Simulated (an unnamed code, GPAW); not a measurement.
**Accuracy in the optics of NaCrCl3 (model structure)**

How far do the settings move the optical read-outs of NaCrCl3 (model structure)? The cell was made here by substitution or stacking, whether or not such a phase is known. It was built so: All F replaced by Cl and K replaced by Na in the P4/mmm structure of KCrF3. The cell is first relaxed with the unnamed code.

Program: GPAW 26.7.0. Level of theory: DFT, RPBE, plane-wave PAW (GPAW data sets), scalar-relativistic, RPA, optical limit. Results are calculated unless marked as measured.

**1. The structure**

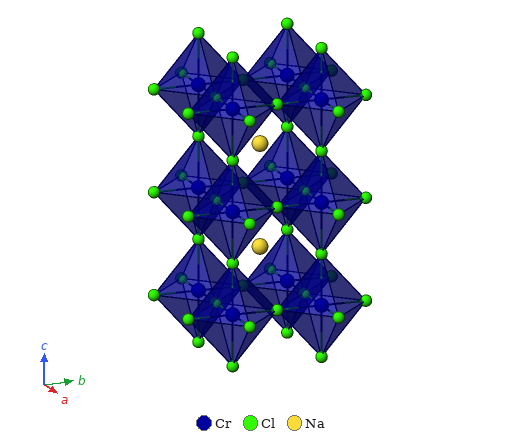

The cell as given, slightly off an axis (chromium blue, chlorine green, sodium yellow). 1×1×2 cells are drawn. Some periodic images of atoms are drawn too.

**2. Relaxation**

Spectra hang on bond lengths, so the cell is first brought to its minimum.

This step: DFT, RPBE, plane-wave PAW, default files, scalar-relativistic, relaxation (unnamed code).

input.yaml reads:

```yaml
crystal:
  lattice:
    - [4.79742365, 0.0, 0.0]
    - [0.0, 4.79742365, 0.0]
    - [0.0, 0.0, 5.39162371]
  atoms:
    - { symbol: Cr, position: [0.0, 0.0, 0.0], spin: 3.0 }
    - { symbol: Cl, position: [0.5, 0.0, 0.0] }
    - { symbol: Cl, position: [0.0, 0.5, 0.0] }
    - { symbol: Cl, position: [0.0, 0.0, 0.5] }
    - { symbol: Na, position: [0.5, 0.5, 0.5] }
magnetization:
  spin_polarized: true
kpoints:
  mp_grid: { grid: [5, 5, 4] }
scf:
  occupations: { method: fermi_dirac, width: 0.05 }
hamiltonian:
  xc: rpbe
output:
  forces: true
  stress: true
relax:
  f_tol: 0.02
  max_steps: 50
  cell: {}
```

The run is started by

```console
$ dft run input.yaml --threads 1 --pin off --max-ram 4096MiB --backend cpu --events-out ev --progress --plain --runs-dir out
```

Numbers of over 12 decimals in the logs are rounded to 6 here.

The program printed:

```text
Engine: dft, x86_64-unknown-linux-gnu
Pseudopotentials: kind: paw
Pseudopotential: Cr, paw, valence charge 14, recommended cutoff 420 eV (normal), Cr.paw
Pseudopotential: Cl, paw, valence charge 7, recommended cutoff 420 eV (normal), Cl.paw
Pseudopotential: Na, paw, valence charge 9, recommended cutoff 420 eV (normal), Na.paw
Functional definition: RPBE
[...]
cell:  # Å, volume = 125.8740 Å³
    - [5.027517, 0, 0.0]
    - [0, 5.027517, 0.0]
    - [0.0, 0.0, 4.979996]
  atoms:
    - { symbol: Cr, position: [0, 0, 0.0] }
    - { symbol: Cl, position: [0.5, 0, 0.0] }
    - { symbol: Cl, position: [0, 0.5, 0.0] }
    - { symbol: Cl, position: [0, 0, 0.5] }
    - { symbol: Na, position: [0.5, 0.5, 0.5] }
[key lines of the parts left out:]
SCF converged after 11 iterations
Magnetization: 4.0000 μB (24.0000 up, 20.0000 down)
Free energy (F): -8127.294910 eV
Fermi energy:    4.714146 eV
P = ⅓ Tr σ = 0.0178 GPa (0.178 kbar)
```

It took 28 s on 1 thread of AMD EPYC 9R45, shared host; peak memory 0.51 GiB.

Step by step:

| step | energy less that of the first step (eV) | largest force component (eV/Å) | pressure (GPa) | volume (Å³) |
| --- | --- | --- | --- | --- |
| 1 | 0.0000 | 0.0000 | 1.21 | 124.09 |
| 2 | -0.0454 | 0.0000 | 0.50 | 125.80 |
| 3 | -0.1226 | 0.0000 | 0.00 | 125.97 |
| 4 | -0.1258 | 0.0000 | 0.21 | 125.14 |
| 5 | -0.1287 | 0.0000 | 0.00 | 125.87 |
| 6* | -0.1292 | 0.0000 | 0.02 | 125.87 |

Relaxation steps marked * repeat the geometry before them on a plane-wave basis chosen anew for their cell, so energy and pressure can jump there.

Forces are held to the 16 operations that the run works with; a distortion that breaks them can't arise in this run.

| conventional cell, symmetrised | before | after | change |
| --- | --- | --- | --- |
| a (Å) | 4.797 | 5.028 | +4.8 % |
| b (Å) | 4.797 | 5.028 | +4.8 % |
| c (Å) | 5.392 | 4.980 | -7.6 % |
| volume (Å³/atom) | 24.82 | 25.17 | +1.4 % |

Final coordinates:

```cif
data_structure
_symmetry_space_group_name_H-M 'P 1'
_symmetry_Int_Tables_number 1
_cell_length_a 5.0275
_cell_length_b 5.0275
_cell_length_c 4.9800
_cell_angle_alpha 90.000
_cell_angle_beta 90.000
_cell_angle_gamma 90.000
_cell_volume 125.87
loop_
_atom_site_label
_atom_site_type_symbol
_atom_site_fract_x
_atom_site_fract_y
_atom_site_fract_z
_atom_site_occupancy
Cr1 Cr 0.00000 0.00000 0.00000 1
Cl2 Cl 0.50000 0.00000 0.00000 1
Cl3 Cl 0.00000 0.50000 0.00000 1
Cl4 Cl 0.00000 0.00000 0.50000 1
Na5 Na 0.50000 0.50000 0.50000 1
```

The relaxation ends with a pressure of 0.02 GPa.

**3. Ground state**

The self-consistent density comes first; it also tells whether there is a gap, which decides the occupations and the need for a Drude term.

This step: DFT, RPBE, plane-wave PAW (GPAW data sets), scalar-relativistic, ground state (GPAW 26.7.0).

gs.py reads:

```python
from ase import Atoms
from ase.dft.bandgap import bandgap
from gpaw import GPAW, PW, FermiDirac

atoms = Atoms(['Cr', 'Cl', 'Cl', 'Cl', 'Na'],
              cell=[[5.02751681, 0.00000000, 0.00000000],
                    [0.00000000, 5.02751681, 0.00000000],
                    [0.00000000, 0.00000000, 4.97999638]],
              scaled_positions=[[1.00000000, 0.00000000, 0.00000000],
                                [0.50000000, 0.00000000, 0.00000000],
                                [0.00000000, 0.50000000, 0.00000000],
                                [0.00000000, 0.00000000, 0.50000000],
                                [0.50000000, 0.50000000, 0.50000000]],
              pbc=[True, True, True])
atoms.set_initial_magnetic_moments([3.0, 0.0, 0.0, 0.0, 0.0])
atoms.calc = GPAW(mode=PW(450), xc='RPBE', kpts={'size': (5, 5, 5), 'gamma': True},
                  occupations=FermiDirac(0.05), maxiter=150, txt='gs.txt')
print('energy (eV)', atoms.get_potential_energy())
print('Fermi level (eV)', atoms.calc.get_fermi_level())
print('valence electrons', atoms.calc.get_number_of_electrons())
print('gap (eV)', bandgap(atoms.calc, output=None)[0])
print('direct gap (eV)', bandgap(atoms.calc, direct=True, output=None)[0])
print('moments', atoms.get_magnetic_moments().round(3).tolist())
atoms.calc.write('gs.gpw')
```

The run is started by

```console
$ OMP_NUM_THREADS=1 python gs.py
```

The program printed:

```text
__  _  _
 | _ |_)|_||  |
 |__||  | ||/\| - 26.7.0

Versions:
  Python: 3.12.14
  ASE:    3.29.0
  Numpy:  2.5.5
  Scipy:  1.18.1
  Libxc:  7.0.0

Input parameters:
  mode=PW(ecut=450.000000),
  kpts=MonkhorstPack(size=(5, 5, 5), gamma=True),
  maxiter=150,
  occupations=Occupations(name='fermi-dirac', width=0.05, fixmagmom=False),
  xc=XC(name='RPBE')

Diagonalizing LCAO Hamiltonian
Converting LCAO to pw mode
[...]
|         24 |        10.380 |     0.000 |        11.037 |     0.000 |
|        ... |               |           |               |           |
|         26 |        10.440 |     0.000 |        11.608 |     0.000 |

No gap
No difference between direct/indirect transitions

--- standard output ---
energy (eV) -21.106413
Fermi level (eV) 2.983921
valence electrons 34.0
gap (eV) 0.0
direct gap (eV) 0.0
moments [3.493, -0.002, -0.002, -0.001, 0.001]
[key lines of the parts left out:]
Converged in 10 steps
Free energy:     -21.111364
dipole moment: (-49.596479, -49.596479, -49.128217)  # |e|*Ang
```

This step gave:

```
energy       : -21.11 eV
Fermi energy : 2.984 eV
electrons    : 34
site moments : 3.493, -0.002, -0.002, -0.001, 0.001 μB
```

There are states at the Fermi level within the smearing, so the occupations stay smeared and the carriers get a Drude term.

**4. Bands for the response**

The response needs many more empty bands than the density does.

This step: DFT, RPBE, plane-wave PAW (GPAW data sets), scalar-relativistic, bands at fixed density (GPAW 26.7.0).

nscf.py reads:

```python
from ase.dft.bandgap import bandgap
from gpaw import GPAW, FermiDirac

calc = GPAW('gs.gpw').fixed_density(kpts={'size': (8, 8, 8), 'gamma': True}, nbands=64, convergence={'bands': 58},
                                    occupations=FermiDirac(0.05), txt='nscf.txt')
print('gap (eV)', bandgap(calc, output=None)[0])
print('direct gap (eV)', bandgap(calc, direct=True, output=None)[0])
print('top band over the Fermi level (eV)', min(calc.get_eigenvalues(kpt=k)[57] for k in range(len(calc.get_ibz_k_points()))) - calc.get_fermi_level())
calc.write('full.gpw', mode='all')
```

The run is started by

```console
$ OMP_NUM_THREADS=1 python nscf.py
```

The program printed:

```text
Diagonalizing LCAO Hamiltonian
Converting LCAO to pw mode
convergence criteria:
- Maximum integral of absolute [eigenst]ate change: 4e-08 eV^2 / valence electron
maximum number of iterations: 150

SCF iterations
|iter     |      energy | eigst |  dens |  magmom |
|iter:   1||             | +3.38 |       |  +4.0000|
|iter:   2||             | +2.18 |       |  +4.0000|
|iter:   3||             | +1.46 |       |  +4.0000|
[...]
|iter:  23||             | -7.30 |       |  +4.0000|
|iter:  24||             | -7.35 |       |  +4.0000|
|iter:  25||             | -7.47c|       |  +4.0000|
SCF steps: 25
  __  _  _
 | _ |_)|_||  |
 |__||  | ||/\| - 26.7.0

Versions:
  Python: 3.12.14
  ASE:    3.29.0
  Numpy:  2.5.5
  Scipy:  1.18.1
  Libxc:  7.0.0

Input parameters:
  mode=PW(ecut=450.000000),
  convergence={'bands': 58},
  gpts=array([25, 25, 25]),
  kpts=MonkhorstPack(size=(8, 8, 8), gamma=True),
  maxiter=150,
  nbands=64,
  occupations=Occupations(name='fermi-dirac', width=0.05, fixmagmom=False),
  parallel={},
  xc=XC(name='RPBE')

--- standard output ---
gap (eV) 0.0
direct gap (eV) 0.0
top band over the Fermi level (eV) 19.826708
```

**5. Dielectric function, RPA**

Local fields let the induced charge screen the field inside the cell, which as a rule lowers ε, most along directions where the density is uneven.

This step: DFT, RPBE, plane-wave PAW (GPAW data sets), scalar-relativistic, RPA, optical limit (GPAW 26.7.0).

df.py reads:

```python
from gpaw.response.df import DielectricFunction

df = DielectricFunction('full.gpw', frequencies={'type': 'nonlinear', 'domega0': 0.03, 'omega2': 8},
                        ecut=80,
                        eta=0.15,
                        nbands=58,
                        rate=0.1,
                        txt='df.txt')
for direction in ['x', 'z']:
    df.get_dielectric_function(xc='RPA', direction=direction, filename=f'df_{direction}.csv')
```

The run is started by

```console
$ OMP_NUM_THREADS=1 python df.py
```

The program printed:

```text
Using integrator: PointIntegrator
NonLinearFrequencyDescriptor(from 0.000 to 47.253 eV, 458 points)
Nonperiodic BCs:  [False False False]
Using integrator: PointIntegrator
NonLinearFrequencyDescriptor(from 0.000 to 47.253 eV, 458 points)
Nonperiodic BCs:  [False False False]
Using integrator: PointIntegrator

Calculating chi0 body with:
    Ground state adapter containing:
    Number of spins: 2
    Number of kpoints: 512
    Number of irreducible kpoints: 75
    Number of completely occupied states: 15
    Number of partially occupied states: 20

[...]
Integral kind: spectral function wings

Calculating drude chi0 with:
    Number of frequency points:458
    Plasma frequency decay rate: 0.1 eV

    Ground state adapter containing:
    Number of spins: 2
    Number of kpoints: 512
    Number of irreducible kpoints: 75
    Number of completely occupied states: 15
    Number of partially occupied states: 20

Symmetries of q_c:
    Direct symmetries (Uq -> q): 16
    Indirect symmetries (TUq -> q): 0
In total 16 allowed symmetries.

75 groups of equivalent kpoints. 85.3515625% reduction.

Integral kind: intraband
Plasma frequency:
[[1.32-0.j 0.  +0.j 0.  +0.j]
 [0.  +0.j 1.32-0.j 0.  +0.j]
 [0.  +0.j 0.  +0.j 1.28+0.j]]
```

The Im ε has structure finer than the step of the table below, so its rows give means over 1 eV, whole bins alone (the curve runs from 0.305 to 19.8 eV). Peaks (eV: height): E ∥ x 5.3: 2.50, 8.3: 2.36, 13.4: 2.23; E ∥ z 5.3: 2.56, 8.3: 2.37, 13.4: 2.22.

Sum at mesh points, not converged in k. Table of Im ε by photon energy; means over each step:

| photon energy (eV) | E ∥ x | E ∥ z |
| --- | --- | --- |
| 1 | 2.97 | 2.85 |
| 2 | 0.263 | 0.257 |
| 3 | 0.257 | 0.250 |
| 4 | 0.543 | 0.542 |
| 5 | 1.68 | 1.68 |
| 6 | 1.52 | 1.55 |
| 7 | 1.42 | 1.45 |
| 8 | 2.08 | 2.11 |
| 9 | 2.04 | 2.06 |
| 10 | 2.04 | 2.03 |
| 11 | 1.62 | 1.61 |
| 12 | 1.63 | 1.59 |
| 13 | 1.90 | 1.90 |
| 14 | 1.71 | 1.72 |
| 15 | 1.35 | 1.36 |
| 16 | 1.48 | 1.46 |
| 17 | 1.14 | 1.13 |
| 18 | 1.24 | 1.24 |
| 19 | 0.848 | 0.886 |

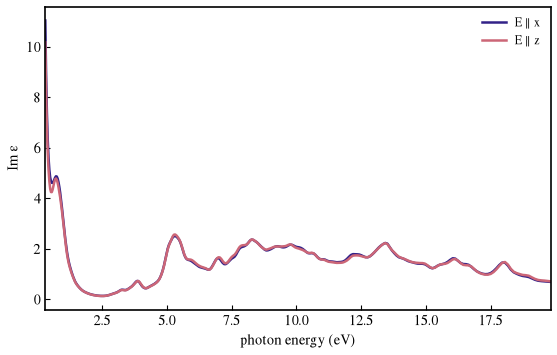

Im ε, plotted against photon energy.

**6. Carrier damping, 0.4 eV**

The carriers' scattering rate is a typed number in the Drude term.

df.py: that of step 5 with these lines changed.

```diff
@@ -6,5 +6,5 @@
                         nbands=58,
-                        rate=0.1,
+                        rate=0.4,
                         txt='df.txt')
-for direction in ['x', 'z']:
+for direction in ['x']:
     df.get_dielectric_function(xc='RPA', direction=direction, filename=f'df_{direction}.csv')
```

The run is started by

```console
$ OMP_NUM_THREADS=1 python df.py
```

The program printed:

```text
Using integrator: PointIntegrator
NonLinearFrequencyDescriptor(from 0.000 to 47.253 eV, 458 points)
Nonperiodic BCs:  [False False False]
Using integrator: PointIntegrator
NonLinearFrequencyDescriptor(from 0.000 to 47.253 eV, 458 points)
Nonperiodic BCs:  [False False False]
Using integrator: PointIntegrator

Calculating chi0 body with:
    Ground state adapter containing:
    Number of spins: 2
    Number of kpoints: 512
    Number of irreducible kpoints: 75
    Number of completely occupied states: 15
    Number of partially occupied states: 20

[...]
Integral kind: spectral function wings

Calculating drude chi0 with:
    Number of frequency points:458
    Plasma frequency decay rate: 0.4 eV

    Ground state adapter containing:
    Number of spins: 2
    Number of kpoints: 512
    Number of irreducible kpoints: 75
    Number of completely occupied states: 15
    Number of partially occupied states: 20

Symmetries of q_c:
    Direct symmetries (Uq -> q): 16
    Indirect symmetries (TUq -> q): 0
In total 16 allowed symmetries.

75 groups of equivalent kpoints. 85.3515625% reduction.

Integral kind: intraband
Plasma frequency:
[[1.32-0.j 0.  +0.j 0.  +0.j]
 [0.  +0.j 1.32-0.j 0.  +0.j]
 [0.  +0.j 0.  +0.j 1.28+0.j]]
```

The runs together. Im ε against photon energy; read off at these points:

| photon energy (eV) | base run | carrier damping, 0.4 eV |
| --- | --- | --- |
| 1.0 | 3.10 | - |
| 2.0 | 0.214 | 0.332 |
| 3.0 | 0.247 | 0.284 |
| 4.0 | 0.574 | 0.590 |
| 5.0 | 1.87 | 1.88 |
| 5.3 | 2.50 | 2.51 |
| 6.0 | 1.47 | 1.47 |
| 7.0 | 1.62 | 1.62 |
| 8.0 | 2.11 | 2.11 |
| 8.3 | 2.36 | 2.36 |
| 9.0 | 1.98 | 1.98 |
| 10.0 | 2.07 | 2.08 |
| 11.0 | 1.58 | 1.58 |
| 12.0 | 1.65 | 1.65 |
| 13.0 | 1.85 | 1.85 |
| 13.4 | 2.21 | 2.21 |
| 14.0 | 1.65 | 1.65 |
| 15.0 | 1.36 | 1.36 |
| 16.0 | 1.60 | 1.60 |
| 17.0 | 1.09 | 1.09 |
| 18.0 | 1.45 | 1.45 |
| 19.0 | 0.864 | 0.864 |

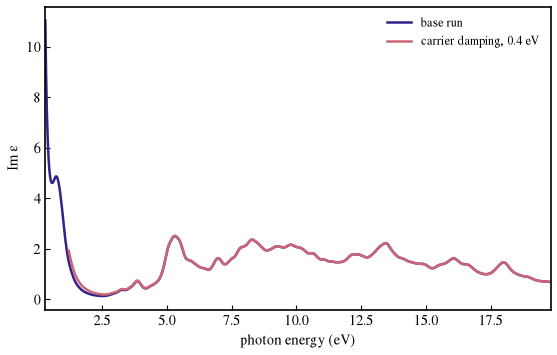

Im ε against photon energy.

**7. Local-field cutoff, 130 eV**

The size of the dielectric matrix is changed.

df.py reads:

```python
from gpaw.response.df import DielectricFunction

df = DielectricFunction('full.gpw', frequencies={'type': 'nonlinear', 'domega0': 0.03, 'omega2': 8},
                        ecut=130,
                        eta=0.15,
                        nbands=58,
                        rate=0.1,
                        txt='df.txt')
for direction in ['z']:
    df.get_dielectric_function(xc='RPA', direction=direction, filename=f'df_{direction}.csv')
```

The run is started by

```console
$ OMP_NUM_THREADS=1 python df.py
```

The program printed:

```text
Using integrator: PointIntegrator
NonLinearFrequencyDescriptor(from 0.000 to 47.253 eV, 458 points)
Nonperiodic BCs:  [False False False]
Using integrator: PointIntegrator
NonLinearFrequencyDescriptor(from 0.000 to 47.253 eV, 458 points)
Nonperiodic BCs:  [False False False]
Using integrator: PointIntegrator

Calculating chi0 body with:
    Ground state adapter containing:
    Number of spins: 2
    Number of kpoints: 512
    Number of irreducible kpoints: 75
    Number of completely occupied states: 15
    Number of partially occupied states: 20

[...]
Integral kind: spectral function wings

Calculating drude chi0 with:
    Number of frequency points:458
    Plasma frequency decay rate: 0.1 eV

    Ground state adapter containing:
    Number of spins: 2
    Number of kpoints: 512
    Number of irreducible kpoints: 75
    Number of completely occupied states: 15
    Number of partially occupied states: 20

Symmetries of q_c:
    Direct symmetries (Uq -> q): 16
    Indirect symmetries (TUq -> q): 0
In total 16 allowed symmetries.

75 groups of equivalent kpoints. 85.3515625% reduction.

Integral kind: intraband
Plasma frequency:
[[1.32-0.j 0.  +0.j 0.  +0.j]
 [0.  +0.j 1.32-0.j 0.  +0.j]
 [0.  +0.j 0.  +0.j 1.28+0.j]]
```

The Im ε has structure finer than the step of the table below, so its rows give means over 1 eV, whole bins alone (the curve runs from 0.305 to 19.8 eV). Peaks (eV: height): base run 5.3: 2.56, 8.3: 2.37, 13.4: 2.22; local-field cutoff, 130 eV 5.3: 2.57, 8.3: 2.34, 18.2: 1.71.

The runs together. Im ε against photon energy; means over each step:

| photon energy (eV) | base run | local-field cutoff, 130 eV |
| --- | --- | --- |
| 1 | 2.85 | 2.84 |
| 2 | 0.257 | 0.256 |
| 3 | 0.250 | 0.250 |
| 4 | 0.542 | 0.539 |
| 5 | 1.68 | 1.68 |
| 6 | 1.55 | 1.54 |
| 7 | 1.45 | 1.44 |
| 8 | 2.11 | 2.09 |
| 9 | 2.06 | 2.03 |
| 10 | 2.03 | 2.01 |
| 11 | 1.61 | 1.59 |
| 12 | 1.59 | 1.55 |
| 13 | 1.90 | 1.59 |
| 14 | 1.72 | 1.67 |
| 15 | 1.36 | 1.39 |
| 16 | 1.46 | 1.41 |
| 17 | 1.13 | 1.20 |
| 18 | 1.24 | 1.38 |
| 19 | 0.886 | 0.990 |

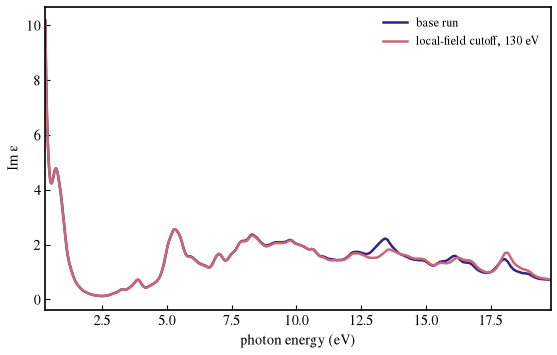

Im ε, plotted against photon energy.

**8. What came out**

The carriers' damping of 0.1 eV is typed, not computed; it shapes the response at the lowest energies. The magnetic state comes from one start and need not be the lowest. The curves end at 20 eV, about where the summed bands run out. In this version of GPAW the matrix elements of the optical limit are incomplete, which can lower ε − 1 by up to a tenth where first-row anions or d states rule, and shift it by more in d metals. GPAW's carrier term has the form −ωp²/(ω + i·rate)², which damps like twice the rate and fails at low energy, so the curves leave the lowest energies out. In the base run the sum runs over mesh points 0.16 Å⁻¹ apart with no interpolation, so peaks are partly noise of the mesh, and the Drude plasma energy, a sum over the Fermi surface, isn't converged.

[Machine, clock and banner lines and Python warnings are left out of the logs.]

[Logs are printed without paths, hosts, clocks, repeated set-up lines and the standing remarks that a program may print on its own settings, such as how far it seeks lower states.]

[Hosts, paths, dates, database ids (printed as entryN), source tags and the programs' standing remarks are cut or masked in the printed files.]
